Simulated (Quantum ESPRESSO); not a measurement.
# NbC (Niobocarbide): functionals and potentials for phonons, part 2 of 3

Wanted: the same phonon run on NbC (Niobocarbide) at several levels.

Quantum ESPRESSO 7.5; DFT LDA, scalar-relativistic, plane waves, PseudoDojo norm-conserving pseudopotentials.

So far. Step 5 (Zone-centre response): The acoustic modes at Γ come out as far as 0.7 cm⁻¹ from zero, where they should vanish, a small numerical error.

### 6. Zone-centre analysis

A rigid shift of the crystal must cost nothing, but grids and finite bases break this; the acoustic sum rule is imposed before the matrix is diagonalised again.

The input, dynmat.in:

```
 &input
    fildyn='g.dyn',
    asr='simple',
    fileig='dynmat.eig',
 /
```

Run with:

```bash
$ dynmat.x -in dynmat.in > dynmat.out
```

Log:

```text
[banner, memory and clock lines left out]
Program DYNMAT v.7.5

     Reading Dynamical Matrix from file g.dyn
     ...Force constants read
     ...epsilon and Z* not read (not found on file)
     A direction for q was not specified:TO-LO splitting will be absent

     Polarizability (A^3 units)
     multiply by 1.000000 for Clausius-Mossotti correction
         0.000000    0.000000    0.000000
         0.000000    0.000000    0.000000
         0.000000    0.000000    0.000000

     IR activities are in (D/A)^2/amu units

# mode   [cm-1]    [THz]      IR
    1     -0.00   -0.0000    0.0000
    2     -0.00   -0.0000    0.0000
    3      0.00    0.0000    0.0000
    4    552.11   16.5518    0.0000
    5    552.11   16.5518    0.0000
    6    552.11   16.5518    0.0000
```

It took 0.72 s on 1 thread of Intel Xeon at 2.70GHz, shared host.

Unit eigenvectors of the mass-weighted matrix after the sum rule; no LO-TO term. Modes at Γ, with each element's share of the kinetic energy:

| mode | frequency (cm⁻¹) | symmetry | Nb % | C % |
| --- | --- | --- | --- | --- |
| 1 | 0.0 | acoustic | 89 | 11 |
| 2 | 0.0 | acoustic | 89 | 11 |
| 3 | 0.0 | acoustic | 89 | 11 |
| 4 | 552.1 | T1u | 11 | 89 |
| 5 | 552.1 | T1u | 11 | 89 |
| 6 | 552.1 | T1u | 11 | 89 |

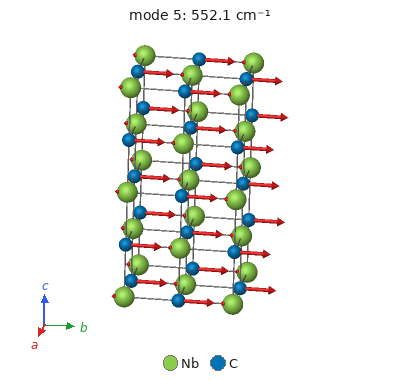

Displacement patterns of mode 5 at Γ; arrows are exaggerated. 1×1×2 conventional cells are drawn. Some periodic images of atoms are drawn too.

The rule moves no optical mode by more than 0.1 cm⁻¹.

### 7. Relaxing the cell and atoms, PBE, PseudoDojo NC

Each level has its own equilibrium cell, and frequencies belong to that cell.

The potential files change with the level, under the same file names as before.

This step: DFT PBE, scalar-relativistic, plane waves, PseudoDojo norm-conserving pseudopotentials (Quantum ESPRESSO 7.5).

The input, relax.in:

```
 &control
    calculation='vc-relax',
    prefix='x',
    outdir='./tmp',
    pseudo_dir='./pseudo',
    tprnfor=.true.,
    tstress=.true.,
    forc_conv_thr=2.0d-05,
    etot_conv_thr=1.0d-07,
    nstep=40,
 /
 &system
    ibrav=0,
    nat=2,
    ntyp=2,
    ecutwfc=98,
    occupations='smearing',
    smearing='mv',
    degauss=0.02,
 /
 &electrons
    conv_thr=1.0d-11,
    mixing_beta=0.7,
    electron_maxstep=100,
 /
 &ions
 /
 &cell
    press_conv_thr=0.2,
 /
ATOMIC_SPECIES
 Nb     92.9064  Nb.upf
 C      12.0110  C.upf
CELL_PARAMETERS angstrom
     0.000000000    2.214625765    2.214625765
     2.214625765    0.000000000    2.214625765
     2.214625765    2.214625765    0.000000000
ATOMIC_POSITIONS crystal
 Nb     0.000000000   0.000000000   0.000000000
 C      0.500000000   0.500000000   0.500000000
K_POINTS automatic
 14 14 14 0 0 0
```

Run with:

```bash
$ OMP_NUM_THREADS=1 mpirun -n 4 pw.x -nk 4 -in relax.in > relax.out
```

Log:

```text
[banners, grids, parts of the stress and lines that vanish by symmetry left out]
[banner, memory and clock lines left out]
Program PWSCF v.7.5

[...]
kinetic-energy cutoff     =      98.0000  Ry
     charge density cutoff     =     392.0000  Ry
     scf convergence threshold =      1.0E-11
[...]
energy convergence thresh.=      1.0E-07
     force convergence thresh. =      2.0E-05
     press convergence thresh. =      2.0E-01
     Exchange-correlation= PBE
                           (   1   4   3   4   0   0   0)
[...]
48 Sym. Ops., with inversion, found
[...]
number of k points=   104  Marzari-Vanderbilt smearing, width (Ry)=  0.0200
[...]
End of self-consistent calculation
[...]
the Fermi energy is    19.5964 ev
!    total energy              =    -136.69731205 Ry
[...]
kinetic-energy cutoff     =      98.0000  Ry
     charge density cutoff     =     392.0000  Ry
     scf convergence threshold =      1.0E-13
[...]
press convergence thresh. =      2.0E-01
     Exchange-correlation= PBE
                           (   1   4   3   4   0   0   0)
[...]
48 Sym. Ops., with inversion, found
[...]
number of k points=   104  Marzari-Vanderbilt smearing, width (Ry)=  0.0200
[...]
End of self-consistent calculation
[...]
the Fermi energy is    18.7731 ev
!    total energy              =    -136.69967901 Ry
[...]
convergence has been achieved in  19 iterations
[...]
atom    1 type  1   force =    -0.00000000    0.00000000   -0.00000000
     atom    2 type  2   force =     0.00000000    0.00000000   -0.00000000
     Total force =     0.000000     Total SCF correction =     0.000000
[...]
total   stress  (Ry/bohr**3)                   (kbar)     P=       -0.12
[...]
XML data file, charge density, pseudopotentials, collected wavefunctions
```

Wall time 2 min (4 MPI ranks).

Relaxation path:

| step | energy less that of the first step (eV) | largest force (eV/Å) | pressure (GPa) | volume (Å³) |
| --- | --- | --- | --- | --- |
| 1 | 0.0000 | 0.0000 | 12.50 | 21.72 |
| 2 | -0.0196 | 0.0000 | -7.01 | 23.14 |
| 3 | -0.0321 | 0.0000 | -0.45 | 22.61 |
| 4 | -0.0321 | 0.0000 | 0.02 | 22.57 |
| 5 | -0.0321 | 0.0000 | -0.01 | 22.58 |
| 6 | -0.0322 | 0.0000 | -0.01 | 22.58 |

| conventional cell, symmetrised | before | after | change |
| --- | --- | --- | --- |
| a (Å) | 4.429 | 4.486 | +1.3 % |
| b (Å) | 4.429 | 4.486 | +1.3 % |
| c (Å) | 4.429 | 4.486 | +1.3 % |
| volume (Å³/atom) | 10.86 | 11.29 | +3.9 % |

Final coordinates:

```cif
data_structure
_symmetry_space_group_name_H-M 'P 1'
_symmetry_Int_Tables_number 1
_cell_length_a 3.1724
_cell_length_b 3.1724
_cell_length_c 3.1724
_cell_angle_alpha 60.000
_cell_angle_beta 60.000
_cell_angle_gamma 60.000
_cell_volume 22.58
loop_
_atom_site_label
_atom_site_type_symbol
_atom_site_fract_x
_atom_site_fract_y
_atom_site_fract_z
_atom_site_occupancy
Nb1 Nb 0.00000 0.00000 0.00000 1
C2 C 0.50000 0.50000 0.50000 1
```

Read from the output:

```
volume per atom : 11.29 Å³
pressure        : -0.01200 GPa
```

The volume changes by +3.9 % from the cell with which this run began.

### 8. Ground state, PBE, PseudoDojo NC

The input, scf.in:

```
 &control
    calculation='scf',
    prefix='x',
    outdir='./tmp',
    pseudo_dir='./pseudo',
    tprnfor=.true.,
    tstress=.true.,
 /
 &system
    ibrav=0,
    nat=2,
    ntyp=2,
    ecutwfc=82.0,
    occupations='smearing',
    smearing='mv',
    degauss=0.02,
 /
 &electrons
    conv_thr=1.0d-12,
    mixing_beta=0.7,
    electron_maxstep=100,
 /
ATOMIC_SPECIES
 Nb     92.9064  Nb.upf
 C      12.0110  C.upf
CELL_PARAMETERS angstrom
     0.000000000    2.243217826    2.243217826
     2.243217826    0.000000000    2.243217826
     2.243217826    2.243217826    0.000000000
ATOMIC_POSITIONS crystal
 Nb     0.000000000   0.000000000   0.000000000
 C      0.500000000   0.500000000   0.500000000
K_POINTS automatic
 14 14 14 0 0 0
```

Run with:

```bash
$ OMP_NUM_THREADS=1 mpirun -n 4 pw.x -nk 4 -in scf.in > scf.out
```

Log:

```text
[banners, grids, parts of the stress and lines that vanish by symmetry left out]
[banner, memory and clock lines left out]
Program PWSCF v.7.5

[...]
kinetic-energy cutoff     =      82.0000  Ry
     charge density cutoff     =     328.0000  Ry
     scf convergence threshold =      1.0E-12
[...]
Exchange-correlation= PBE
                           (   1   4   3   4   0   0   0)
[...]
48 Sym. Ops., with inversion, found
[...]
number of k points=   104  Marzari-Vanderbilt smearing, width (Ry)=  0.0200
[...]
End of self-consistent calculation
[...]
the Fermi energy is    18.7731 ev
!    total energy              =    -136.69961344 Ry
[...]
convergence has been achieved in  20 iterations
[...]
atom    1 type  1   force =    -0.00000000    0.00000000   -0.00000000
     atom    2 type  2   force =    -0.00000000    0.00000000   -0.00000000
     Total force =     0.000000     Total SCF correction =     0.000000
[...]
total   stress  (Ry/bohr**3)                   (kbar)     P=       -0.96
[...]
XML data file, charge density, pseudopotentials, collected wavefunctions
```

The job ended after 30 s (4 MPI ranks; 2 min of CPU time).

This step gave:

- pressure: -0.09600 GPa

### 9. Linear response at Γ, PBE, PseudoDojo NC

It starts from a fresh copy of the ground state of step 8.

The input, ph.in:

```
phonons
 &inputph
    prefix='x',
    outdir='./tmp',
    fildyn='g.dyn',
    tr2_ph=1.0d-18,
    alpha_mix(1)=0.4,
    nmix_ph=8,
 /
0.000000000000 0.000000000000 0.000000000000
```

Run with:

```bash
$ OMP_NUM_THREADS=1 mpirun -n 4 ph.x -nk 4 -in ph.in > ph.out
```

Log:

```text
[banners, grids, parts of the stress and lines that vanish by symmetry left out]
[banner, memory and clock lines left out]
Program PHONON v.7.5

[...]
Exchange-correlation= PBE
                           (   1   4   3   4   0   0   0)
[...]
kinetic-energy cut-off    =      82.0000  Ry
     charge density cut-off    =     328.0000  Ry
     convergence threshold     =      1.0E-18
[...]
Exchange-correlation= PBE
                           (   1   4   3   4   0   0   0)
[...]
q = (   0.0000000   0.0000000   0.0000000 )
     49 Sym.Ops. (with q -> -q+G )
     G cutoff =  298.5965  (  15353 G-vectors)     FFT grid: ( 36, 36, 36)
     number of k points=   104  Marzari-Vanderbilt smearing, width (Ry)=  0.0200
[...]
Mode symmetry, O_h (m-3m)  point group:
[...]
Representation #   1 modes #   1   2   3
[...]
End of self-consistent calculation
     Convergence has been achieved
     Representation #   2 modes #   4   5   6
[...]
End of self-consistent calculation
     Convergence has been achieved
[...]
q = (    0.000000000   0.000000000   0.000000000 )
[...]
freq (    1) =      -0.011110 [THz] =      -0.370596 [cm-1]
     freq (    2) =      -0.011110 [THz] =      -0.370596 [cm-1]
     freq (    3) =      -0.011110 [THz] =      -0.370596 [cm-1]
     freq (    4) =      15.519924 [THz] =     517.688939 [cm-1]
     freq (    5) =      15.519924 [THz] =     517.688939 [cm-1]
     freq (    6) =      15.519924 [THz] =     517.688939 [cm-1]
[...]
Mode symmetry, O_h (m-3m)  point group:
     freq (   1-   3) =         -0.4  [cm-1]   --> T_1u G_15  G_4- I
     freq (   4-   6) =        517.7  [cm-1]   --> T_1u G_15  G_4- I
```

It took 3.5 min on 4 MPI ranks.

This step gave:

```yaml
largest_acoustic_frequency_at_the_zone_centre_before_the_sum_rule: -0.37 cm⁻¹
highest_optical_zone_centre_mode_no_lo_to_term: 517.7 cm⁻¹
lowest_optical_zone_centre_mode: 517.7 cm⁻¹
```

The acoustic modes at Γ come out as far as 0.4 cm⁻¹ from zero, where they should vanish, a small numerical error.

### 10. Modes with the sum rule, PBE, PseudoDojo NC

dynmat.in is that of step 6.

Run with:

```bash
$ dynmat.x -in dynmat.in > dynmat.out
```

Log:

```text
[banner, memory and clock lines left out]
Program DYNMAT v.7.5

     Reading Dynamical Matrix from file g.dyn
     ...Force constants read
     ...epsilon and Z* not read (not found on file)
     A direction for q was not specified:TO-LO splitting will be absent

     Polarizability (A^3 units)
     multiply by 1.000000 for Clausius-Mossotti correction
         0.000000    0.000000    0.000000
         0.000000    0.000000    0.000000
         0.000000    0.000000    0.000000

     IR activities are in (D/A)^2/amu units

# mode   [cm-1]    [THz]      IR
    1      0.00    0.0000    0.0000
    2      0.00    0.0000    0.0000
    3      0.00    0.0000    0.0000
    4    517.69   15.5201    0.0000
    5    517.69   15.5201    0.0000
    6    517.69   15.5201    0.0000
```

Wall time 0.72 s (1 thread).

Unit eigenvectors of the mass-weighted matrix after the sum rule; no LO-TO term. The modes at Γ (shares of kinetic energy by element, %):

| mode | frequency (cm⁻¹) | symmetry | Nb % | C % |
| --- | --- | --- | --- | --- |
| 1 | 0.0 | acoustic | 89 | 11 |
| 2 | 0.0 | acoustic | 89 | 11 |
| 3 | 0.0 | acoustic | 89 | 11 |
| 4 | 517.7 | T1u | 11 | 89 |
| 5 | 517.7 | T1u | 11 | 89 |
| 6 | 517.7 | T1u | 11 | 89 |

With PBE and PseudoDojo NC the highest optical mode lies at 518 cm⁻¹, -6.2 % from the first level, in a cell 3.9 % larger.

### 11. Check by a frozen phonon, PBE, PseudoDojo NC

The atoms are moved along one mode, by 0.015 Å at most in any Cartesian component, and the restoring forces give its frequency without the response code: a check of the response kernel of this functional.

frozen.in, as its differences from scf.in of step 8:

```diff
@@ -6,3 +6,2 @@
     tprnfor=.true.,
-    tstress=.true.,
  /
@@ -18,3 +17,3 @@
  &electrons
-    conv_thr=1.0d-12,
+    conv_thr=1.0d-11,
     mixing_beta=0.7,
@@ -30,4 +29,4 @@
 ATOMIC_POSITIONS crystal
- Nb     0.000000000   0.000000000   0.000000000
- C      0.500000000   0.500000000   0.500000000
+ Nb     0.000432312  -0.000432312  -0.000432312
+ C      0.496656589   0.503343411   0.503343411
 K_POINTS automatic
```

Run with:

```bash
$ OMP_NUM_THREADS=1 mpirun -n 4 pw.x -nk 4 -in frozen.in > frozen.out
```

Log:

```text
[banner, memory and clock lines left out]
Program PWSCF v.7.5

     Message from routine setup:
     using ibrav=0 with symmetry is DISCOURAGED, use correct ibrav instead

     G-vector sticks info

     bravais-lattice index     =            0
     lattice parameter (alat)  =       5.9949  a.u.
     unit-cell volume          =     152.3495 (a.u.)^3
     number of atoms/cell      =            2
     number of atomic types    =            2
     number of electrons       =        17.00
     number of Kohn-Sham states=           13
     kinetic-energy cutoff     =      82.0000  Ry
     charge density cutoff     =     328.0000  Ry
     scf convergence threshold =      1.0E-11
     mixing beta               =       0.7000
     number of iterations used =            8  plain     mixing
     Exchange-correlation= PBE
                           (   1   4   3   4   0   0   0)

     celldm(1)=   5.994947  celldm(2)=   0.000000  celldm(3)=   0.000000
     celldm(4)=   0.000000  celldm(5)=   0.000000  celldm(6)=   0.000000

     crystal axes: (cart. coord. in units of alat)
               a(1) = (   0.000000   0.707107   0.707107 )
               a(2) = (   0.707107   0.000000   0.707107 )
               a(3) = (   0.707107   0.707107   0.000000 )

     reciprocal axes: (cart. coord. in units 2 pi/alat)
               b(1) = ( -0.707107  0.707107  0.707107 )
               b(2) = (  0.707107 -0.707107  0.707107 )
               b(3) = (  0.707107  0.707107 -0.707107 )

     PseudoPot. # 1 for Nb read from file:
     ./pseudo/Nb.upf
     Pseudo is Norm-conserving + core correction, Zval = 13.0
     Using radial grid of 1680 points,  6 beta functions with:
                l(1) =   0
                l(2) =   0
                l(3) =   1
                l(4) =   1
                l(5) =   2
                l(6) =   2

     PseudoPot. # 2 for C  read from file:
     ./pseudo/C.upf
     Pseudo is Norm-conserving + core correction, Zval =  4.0
     Using radial grid of 1248 points,  4 beta functions with:
                l(1) =   0
                l(2) =   0
                l(3) =   1
                l(4) =   1

     atomic species   valence    mass     pseudopotential
     Nb               13.00    92.90640     Nb( 1.00)
     C                 4.00    12.01100     C ( 1.00)

      8 Sym. Ops. (no inversion) found

   Cartesian axes

     site n.     atom                  positions (alat units)
         1        Nb     tau(   1) = (  -0.0006114  -0.0000000   0.0000000  )
         2        C      tau(   2) = (   0.7118351   0.7071068   0.7071068  )

     number of k points=   244  Marzari-Vanderbilt smearing, width (Ry)=  0.0200

     Number of k-points >= 100: set verbosity='high' to print them.

     Dense  grid:    15353 G-vectors     FFT dimensions: (  36,  36,  36)

     Initial potential from superposition of free atoms

     starting charge      16.9976, renormalised to      17.0000
     Starting wfcs are   14 randomized atomic wfcs

     per-process dynamical memory:    38.8 Mb

     Self-consistent Calculation

     iteration #  1     ecut=    82.00 Ry     beta= 0.70
     Davidson diagonalization with overlap
     ethr =  1.00E-02,  avg # of iterations =  2.2

     total energy              =    -136.14500694 Ry
     estimated scf accuracy    <       1.06167514 Ry

     iteration #  2     ecut=    82.00 Ry     beta= 0.70
     Davidson diagonalization with overlap
     ethr =  6.25E-03,  avg # of iterations =  2.1

     total energy              =    -136.28955064 Ry
     estimated scf accuracy    <       2.34312425 Ry

     iteration #  3     ecut=    82.00 Ry     beta= 0.70
     Davidson diagonalization with overlap
     ethr =  6.25E-03,  avg # of iterations =  2.0

     total energy              =    -136.69975826 Ry
     estimated scf accuracy    <       0.01300887 Ry

     iteration #  4     ecut=    82.00 Ry     beta= 0.70
     Davidson diagonalization with overlap
     ethr =  7.65E-05,  avg # of iterations =  3.1

     total energy              =    -136.69813074 Ry
     estimated scf accuracy    <       0.00903938 Ry

     iteration #  5     ecut=    82.00 Ry     beta= 0.70
     Davidson diagonalization with overlap
     ethr =  5.32E-05,  avg # of iterations =  2.0

     total energy              =    -136.69947321 Ry
     estimated scf accuracy    <       0.00993898 Ry

     iteration #  6     ecut=    82.00 Ry     beta= 0.70
     Davidson diagonalization with overlap
     ethr =  5.32E-05,  avg # of iterations =  1.0

     total energy              =    -136.69965263 Ry
     estimated scf accuracy    <       0.00215161 Ry

     iteration #  7     ecut=    82.00 Ry     beta= 0.70
     Davidson diagonalization with overlap
     ethr =  1.27E-05,  avg # of iterations =  1.1

     total energy              =    -136.69947121 Ry
     estimated scf accuracy    <       0.00099891 Ry

     iteration #  8     ecut=    82.00 Ry     beta= 0.70
     Davidson diagonalization with overlap
     ethr =  5.88E-06,  avg # of iterations =  1.4

     total energy              =    -136.69946881 Ry
     estimated scf accuracy    <       0.00017874 Ry

     iteration #  9     ecut=    82.00 Ry     beta= 0.70
     Davidson diagonalization with overlap
     ethr =  1.05E-06,  avg # of iterations =  2.2

     total energy              =    -136.69950230 Ry
     estimated scf accuracy    <       0.00000021 Ry

     iteration # 10     ecut=    82.00 Ry     beta= 0.70
     Davidson diagonalization with overlap
     ethr =  1.25E-09,  avg # of iterations =  4.5

     total energy              =    -136.69950305 Ry
     estimated scf accuracy    <       0.00000014 Ry

     iteration # 11     ecut=    82.00 Ry     beta= 0.70
     Davidson diagonalization with overlap
     ethr =  8.18E-10,  avg # of iterations =  2.1

     total energy              =    -136.69950273 Ry
     estimated scf accuracy    <       0.00000087 Ry

     iteration # 12     ecut=    82.00 Ry     beta= 0.70
     Davidson diagonalization with overlap
     ethr =  8.18E-10,  avg # of iterations =  2.4

     total energy              =    -136.69950290 Ry
     estimated scf accuracy    <          4.9E-09 Ry

     iteration # 13     ecut=    82.00 Ry     beta= 0.70
     Davidson diagonalization with overlap
     ethr =  2.90E-11,  avg # of iterations =  1.9

     total energy              =    -136.69950290 Ry
     estimated scf accuracy    <          3.4E-09 Ry

     iteration # 14     ecut=    82.00 Ry     beta= 0.70
     Davidson diagonalization with overlap
     ethr =  2.02E-11,  avg # of iterations =  1.9

     total energy              =    -136.69950290 Ry
     estimated scf accuracy    <          2.2E-11 Ry

     iteration # 15     ecut=    82.00 Ry     beta= 0.70
     Davidson diagonalization with overlap
     ethr =  1.28E-13,  avg # of iterations =  3.9

     total energy              =    -136.69950290 Ry
     estimated scf accuracy    <          7.3E-11 Ry

     iteration # 16     ecut=    82.00 Ry     beta= 0.70
     Davidson diagonalization with overlap
     ethr =  1.28E-13,  avg # of iterations =  1.0

     total energy              =    -136.69950290 Ry
     estimated scf accuracy    <          6.7E-11 Ry

     iteration # 17     ecut=    82.00 Ry     beta= 0.70
     Davidson diagonalization with overlap
     ethr =  1.28E-13,  avg # of iterations =  2.1

     End of self-consistent calculation

     Number of k-points >= 100: set verbosity='high' to print the bands.

     the Fermi energy is    18.7724 ev

!    total energy              =    -136.69950290 Ry
     estimated scf accuracy    <          5.1E-13 Ry
     smearing contrib. (-TS)   =       0.00007264 Ry
     internal energy E=F+TS    =    -136.69957553 Ry

     The total energy is F=E-TS. E is the sum of the following terms:
     one-electron contribution =      -7.71865460 Ry
     hartree contribution      =      14.85021636 Ry
     xc contribution           =     -30.41948255 Ry
     ewald contribution        =    -113.41165473 Ry

     convergence has been achieved in  17 iterations

     Forces acting on atoms (cartesian axes, Ry/au):

     atom    1 type  1   force =     0.00690625    0.00000000   -0.00000000
     atom    2 type  2   force =    -0.00690625   -0.00000000    0.00000000

     Total force =     0.009767     Total SCF correction =     0.000000

     XML data file, charge density, pseudopotentials, collected wavefunctions
```

Elapsed: 52 s, on 4 MPI ranks.

This step gave:

- frequency from the forces: 517.7 cm⁻¹
- frequency from linear response: 517.7 cm⁻¹

The forces give 517.7 cm⁻¹ against 517.7 cm⁻¹ from linear response after the sum rule.

(Continued in part 3 of 3.)

[Host names and launcher messages were left out of these logs when they were recorded.]

[Logs are printed without paths, hosts, clocks, repeated set-up lines and the standing remarks that a program may print on its own settings, such as how far it seeks lower states.]

[Hosts, paths, dates, database ids (printed as entryN), source tags and the programs' standing remarks are cut or masked in the printed files.]
